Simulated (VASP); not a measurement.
# Band structure of Ir₂P, by element

Ir₂P in the cubic space group Fm3̄m, a = 5.535 Å. Calculated in VASP with the LDA functional and spin–orbit coupling (8 × 8 × 8 k-points). The size of the dots shows how much of each state lies on each element, as shares of the weight projected on atoms.

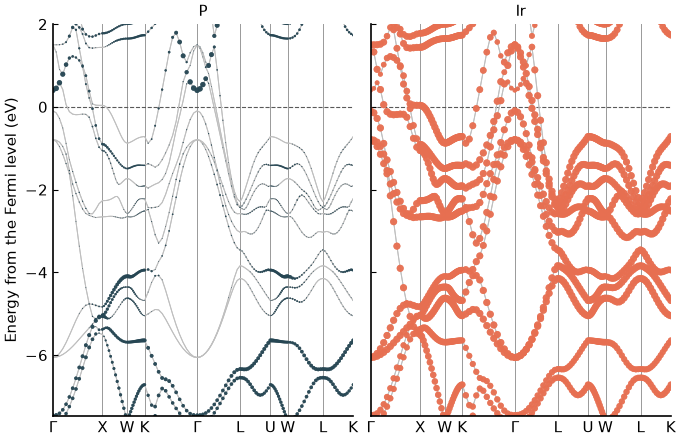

Within 0.3 eV of the Fermi level the states on these lines have 99 % of their weight on Ir and 1 % on P.

The run (VASP, SCF and bands, LDA, spin-orbit, PIr2, 3 atoms, k-mesh 8×8×8, cutoff 400 eV) took 2 min on 4 MPI ranks of Intel Xeon Platinum 8375C at 2.90GHz (Ice Lake), shared host.
